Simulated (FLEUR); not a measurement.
# GdTe: which magnetic order is lowest, part 3 of 3

Aim: find out whether GdTe carries moments, and which collinear order costs least.

FLEUR MaX-R8.1; LDA (VWN) with U = 6.7 eV, J = 0.7 eV on Gd f; all-electron FLAPW, Dirac cores, scalar-relativistic bands.

So far, largest spin moment in the muffin-tin sphere (μB): step 2 (start 1: ferro +) 7.16; step 3 (start 2: antiferro q=(0,0,1/2) +-) 7.21; step 4 (run 3 (antiferro q=(0,1/2,1/2) +-)) 7.14.

**6. Spin–orbit coupling, moments along [001]**

Level of this step: LDA (VWN) with U = 6.7 eV, J = 0.7 eV on Gd f; all-electron FLAPW, Dirac cores, scalar-relativistic bands with spin-orbit coupling (FLEUR).

Spin–orbit coupling ties the spins to the lattice and lets orbital moments form.

A new self-consistent run of the start antiferro q=(0,0,1/2) +-, with the moments along z. Here n_mmp_mat seeds f states of whole m by Hund's three rules. The k list default-1 (kpts.xml, not shown) is a Γ-centred 6×6×3 mesh.

Input file inp.xml:

```
<?xml version="1.0" encoding="UTF-8" standalone="no"?>
<fleurInput fleurInputVersion="0.39">
   <comment>
      GdTe
   </comment>
   <calculationSetup>
      <cutoffs Kmax="3.6" Gmax="10.8" GmaxXC="10.8" numbands="148"/>
      <scfLoop itmax="130" minDistance="0.0001" maxIterBroyd="15" imix="Anderson" alpha="0.05" precondParam="0.0" spinf="2.0" sdNocoIR="T"/>
      <coreElectrons ctail="T" frcor="F" kcrel="0" coretail_lmax="0"/>
      <xcFunctional name="vwn" relativisticCorrections="F"/>
      <magnetism jspins="2"/>
      <soc l_soc="T" theta="0.0" phi="0.0" spav="F"/>
      <expertModes spex="0" secvar="F"/>
      <geometryOptimization l_f="F" forcealpha="1.0" forcemix="BFGS" epsdisp="0.00001" epsforce="0.00001"/>
      <ldaU l_linMix="F" mixParam="0.05" spinf="1.0"/>
   </calculationSetup>
   <cell>
      <bzIntegration valenceElectrons="68.0" mode="hist" fermiSmearingEnergy="0.00293995">
         <kPointListSelection listName="default-1"/>
         <xi:include xmlns:xi="http://www.w3.org/2001/XInclude" href="kpts.xml"> </xi:include>
      </bzIntegration>
      <xi:include xmlns:xi="http://www.w3.org/2001/XInclude" href="sym.xml"> </xi:include>
      <bulkLattice scale="1.0">
         <bravaisMatrix>
            <row-1>    0.0000000000000000     5.8825827481224611     5.8825827481224611</row-1>
            <row-2>    5.8825827481224611     0.0000000000000000     5.8825827481224611</row-2>
            <row-3>   11.7651654962449221    11.7651654962449221     0.0000000000000000</row-3>
         </bravaisMatrix>
      </bulkLattice>
   </cell>
   <atomSpecies>
      <species name="Gadolinium7.000" element="Gd" atomicNumber="64">
         <mtSphere radius="2.8" gridPoints="925" logIncrement="0.014"/>
         <atomicCutoffs lmax="10" lnonsphr="8"/>
         <electronConfig flipSpins="F">
            <coreConfig>(1s1/2) (2s1/2) (2p1/2) (2p3/2) (3s1/2) (3p1/2) (3p3/2) (4s1/2) (3d3/2) (3d5/2) (4p1/2) (4p3/2) (4d3/2) (4d5/2)</coreConfig>
            <valenceConfig>(5s1/2) (5p1/2) (5p3/2) (6s1/2) (4f5/2) (4f7/2) (5d3/2) (5d5/2)</valenceConfig>
            <stateOccupation state="(4f5/2)" spinUp="2.5" spinDown="0.5"/>
            <stateOccupation state="(4f7/2)" spinUp="4.0" spinDown="0.0"/>
            <stateOccupation state="(5d3/2)" spinUp="0.4" spinDown="0.0"/>
            <stateOccupation state="(5d5/2)" spinUp="0.6" spinDown="0.0"/>
         </electronConfig>
         <energyParameters s="6" p="6" d="5" f="4"/>
         <ldaU l="3" U="6.7" J="0.7" l_amf="F"/>
         <lo type="SCLO" l="0" n="5" eDeriv="0"/>
         <lo type="SCLO" l="1" n="5" eDeriv="0"/>
      </species>
      <species name="Gadolinium-7.000" element="Gd" atomicNumber="64">
         <mtSphere radius="2.8" gridPoints="925" logIncrement="0.014"/>
         <atomicCutoffs lmax="10" lnonsphr="8"/>
         <electronConfig flipSpins="F">
            <coreConfig>(1s1/2) (2s1/2) (2p1/2) (2p3/2) (3s1/2) (3p1/2) (3p3/2) (4s1/2) (3d3/2) (3d5/2) (4p1/2) (4p3/2) (4d3/2) (4d5/2)</coreConfig>
            <valenceConfig>(5s1/2) (5p1/2) (5p3/2) (6s1/2) (4f5/2) (4f7/2) (5d3/2) (5d5/2)</valenceConfig>
            <stateOccupation state="(4f5/2)" spinUp="0.5" spinDown="2.5"/>
            <stateOccupation state="(4f7/2)" spinUp="0.0" spinDown="4.0"/>
            <stateOccupation state="(5d3/2)" spinUp="0.0" spinDown="0.4"/>
            <stateOccupation state="(5d5/2)" spinUp="0.0" spinDown="0.6"/>
         </electronConfig>
         <energyParameters s="6" p="6" d="5" f="4"/>
         <ldaU l="3" U="6.7" J="0.7" l_amf="F"/>
         <lo type="SCLO" l="0" n="5" eDeriv="0"/>
         <lo type="SCLO" l="1" n="5" eDeriv="0"/>
      </species>
      <species name="Tellurium (Te)" element="Te" atomicNumber="52">
         <mtSphere radius="2.8" gridPoints="925" logIncrement="0.014"/>
         <atomicCutoffs lmax="10" lnonsphr="8"/>
         <electronConfig flipSpins="F">
            <coreConfig>(1s1/2) (2s1/2) (2p1/2) (2p3/2) (3s1/2) (3p1/2) (3p3/2) (4s1/2) (3d3/2) (3d5/2) (4p1/2) (4p3/2)</coreConfig>
            <valenceConfig>(5s1/2) (4d3/2) (4d5/2) (5p1/2) (5p3/2)</valenceConfig>
            <stateOccupation state="(5p1/2)" spinUp="0.666667" spinDown="0.666667"/>
            <stateOccupation state="(5p3/2)" spinUp="1.333333" spinDown="1.333333"/>
         </electronConfig>
         <energyParameters s="5" p="5" d="5" f="4"/>
         <lo type="SCLO" l="2" n="4" eDeriv="0"/>
      </species>
   </atomSpecies>
   <atomGroups>
      <atomGroup species="Gadolinium7.000">
         <relPos label="                   1">.0000000000 .0000000000 .0000000000</relPos>
         <force calculate="T" relaxXYZ="TTT"/>
      </atomGroup>
      <atomGroup species="Gadolinium-7.000">
         <relPos label="                   2">.0000000000 .0000000000 1.000/2.000</relPos>
         <force calculate="T" relaxXYZ="TTT"/>
      </atomGroup>
      <atomGroup species="Tellurium (Te)">
         <relPos label="                   3">1.000/2.000 1.000/2.000 1.000/4.000</relPos>
         <relPos label="                   4">1.000/2.000 1.000/2.000 -1.000/4.000</relPos>
         <force calculate="T" relaxXYZ="TTT"/>
      </atomGroup>
   </atomGroups>
   <output dos="F" band="F" slice="F">
      <bandDOS minEnergy="-.5*Htr" maxEnergy="0.5*Htr" sigma="0.015" storeEVData="T"/>
      <plotting iplot="0" polar="F">
         <plot TwoD="T" vec1="  1.0  0.0  0.0" vec2="  0.0  1.0  0.0" vec3="  0.0  0.0  1.0" zero="  0.0  0.0  0.0" file="plot"/>
      </plotting>
      <moessbauerParams electricFieldGradient="F" isomerShift="F" coreHyperfine="F" valenceHyperfine="F"/>
   </output>
</fleurInput>
```

Input file crystal.txt:

```
GdTe
&input film=F cartesian=F /
0.00000000000  3.11292873160  3.11292873160
3.11292873160  0.00000000000  3.11292873160
6.22585746320  6.22585746320  0.00000000000
1.8897261246
1.0 1.0 1.0

4
64 0.00000000000  0.00000000000  0.00000000000 : 7.000
64 0.00000000000  0.00000000000  0.50000000000 : -7.000
52 0.50000000000  0.50000000000  0.25000000000
52 0.50000000000  0.50000000000  0.75000000000

&soc 0.0000000 0.0000000 /
&kpt div1=6 div2=6 div3=3 gamma=T /
```

Started as:

```
> OMP_NUM_THREADS=1 inpgen -f crystal.txt > inpgen.log  # inp.xml is then edited as shown
> OMP_NUM_THREADS=1 mpirun -n 4 fleur_MPI > fleur.log
```

Output:

```text
[banner, memory and clock lines left out]
Welcome to FLEUR        (www.flapw.de)
      MaX-Release 8.1          (www.max-centre.eu)

 ========== k-point set info ==========
 Selected k-point list: default-1
 k-point list type: mesh
 6 x 6 x 3
 Number of k points: 56

 [... set-up left out ...]
 Iteration:     1   Distance:      19.90605529 me/bohr^3
 Iteration:     2   Distance:      18.99282072 me/bohr^3
 Iteration:     3   Distance:       3.03874165 me/bohr^3
 Iteration:     4   Distance:       1.13597110 me/bohr^3
 Iteration:     5   Distance:       0.54822903 me/bohr^3
 Iteration:     6   Distance:       0.15687018 me/bohr^3
 Iteration:     7   Distance:       0.11163725 me/bohr^3
 Iteration:     8   Distance:       0.07033150 me/bohr^3
 Iteration:     9   Distance:       0.01256522 me/bohr^3
 Iteration:    10   Distance:       0.01234961 me/bohr^3
 Iteration:    11   Distance:       0.00412365 me/bohr^3
 Iteration:    12   Distance:       0.00352640 me/bohr^3
 Iteration:    13   Distance:       0.00072009 me/bohr^3
 Iteration:    14   Distance:       0.00042084 me/bohr^3
 Iteration:    15   Distance:       0.00014132 me/bohr^3
 Iteration:    16   Distance:       0.00013201 me/bohr^3
 Iteration:    17   Distance:       0.00008557 me/bohr^3

 ********************************************************************
 Run finished successfully
 Stop message:
   all done
 ********************************************************************

--- out.xml (last complete iteration) ---
<iteration numberForCurrentRun="   17" overallNumber="   17">
         [... left out ...]
         <bandgap value="0.0035659226" units="eV"/>
         <sumValenceSingleParticleEnergies value="-30.4691357177" units="Htr"/>
         <FermiEnergy value="0.3260229654" units="Htr"/>
         [... left out ...]
         <magneticMomentsInMTSpheres units="muBohr">
            <globalMagMoment atomType="1" vec="0.00000   0.00000   7.20180"/>
            <globalMagMoment atomType="2" vec="0.00000   0.00000  -7.20180"/>
            <globalMagMoment atomType="3" vec="0.00000   0.00000   0.00000"/>
         </magneticMomentsInMTSpheres>
         <orbitalMomentsInMTSpheres units="muBohr">
            <globalMagMoment atomType="1" vec="-0.00197  -0.00197  -0.01592"/>
            <globalMagMoment atomType="2" vec="0.00197   0.00197   0.01592"/>
            <globalMagMoment atomType="3" vec="0.00000   0.00000   0.00000"/>
         </orbitalMomentsInMTSpheres>
         [... left out ...]
         <totalEnergy value="   -36128.9101247916" units="Htr">
            <sumOfEigenvalues value="   -22123.1616807489">
               <coreElectrons value="-22092.6925450312"/>
               <valenceElectrons value="-30.4691357177"/>
            </sumOfEigenvalues>
         [... left out ...]
            <freeEnergy value="-36128.9116723380"/>
            <extrapolationTo0K value="-36128.9108985648"/>
         </totalEnergy>
         [... left out ...]
         <ldaUDensityMatrixConvergence>
            <distance spin="1" distance="0.000003"/>
            <distance spin="2" distance="0.000003"/>
         </ldaUDensityMatrixConvergence>
         <densityConvergence units="me/bohr^3">
            <chargeDensity spin="1" distance="0.0000495778"/>
            <chargeDensity spin="2" distance="0.0000500885"/>
            <overallChargeDensity distance="0.0000511057"/>
            <spinDensity distance="0.0000855677"/>
         </densityConvergence>
      </iteration>
```

Elapsed: 4.5 min, on 4 MPI ranks of Intel Xeon 6975P-C (Granite Rapids), shared host; peak memory 1.1 GiB; 18 min of CPU time.

Spin moment in the muffin-tin sphere by atom:

```csv
atom,spin moment in the muffin-tin sphere (μB)
Gd1,7.20
Gd2,-7.20
Te3,0.00
Te4,0.00
```

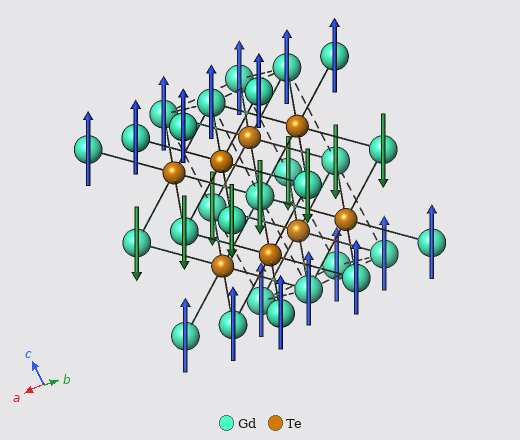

Spin moment in the muffin-tin sphere as arrows, the longest 7.20 μB. Up and down stand for the sign. Arrows give size and sign along the axis of quantisation, drawn up and down the page. The two directions have two colours. Bonds to atoms that aren't drawn are left out. 2×2×1 cells are drawn. Some periodic images of atoms are drawn too.

Read from the output:

| Item | Value |
| --- | --- |
| free energy | -983117.7702 eV |
| program's band gap on this mesh (in a metal only a level spacing) | 0.003566 eV |
| magnetization | 0 μB |
| final state | antiferromagnetic |
| orbital moment along the spin | -0.01592 μB |

Orbital moment in the sphere, along the spin axis by atom:

```csv
atom,"orbital moment in the sphere, along the spin axis (μB)"
Gd1,-0.0159
Gd2,0.0159
Te3,0.0000
Te4,0.0000
```

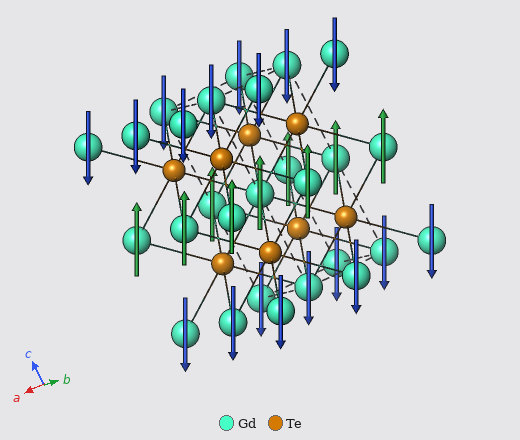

Orbital moment in the sphere, along the spin axis as arrows, the longest 0.0159 μB. Up and down stand for the sign. Arrows give size and sign along the axis of quantisation, drawn up and down the page. The two directions have two colours. Bonds to atoms that aren't drawn are left out. 2×2×1 cells are drawn. Some periodic images of atoms are drawn too.

**7. What came out**

- lowest state found: antiferromagnetic (typed antiferro q=(0,0,1/2) +-)
- largest site spin moment: 7.21 μB
- next finished state: antiferromagnetic, 22.5 meV a seeded atom higher
- orbital moment on the atom of largest spin, along its spin (spin–orbit run): -0.0159 μB
- spin plus orbital moment: Gd 7.19 μB

In words: The lowest state found is antiferromagnetic, reached from the start antiferro q=(0,0,1/2) +-, with moments up to 7.21 μB. The next finished state costs 23 meV a seeded atom. The shell is near half filling, where Hund's rules give no orbital moment. This is the lowest of 3 finished starts, no proof of the ground state. The f shell is half filled, so the spin-only picture is fair.

[Logs and program files are shortened in this print: banners, set-up blocks, solver, clock and traceback lines can be left out without a mark of their own.]

[Logs are printed without paths, hosts, clocks, repeated set-up lines and the standing remarks that a program may print on its own settings, such as how far it seeks lower states.]

[Hosts, paths, dates, database ids (printed as entryN), source tags and the programs' standing remarks are cut or masked in the printed files.]

[Where a cell is said to come from a database of computed structures, the database is the Materials Project.]
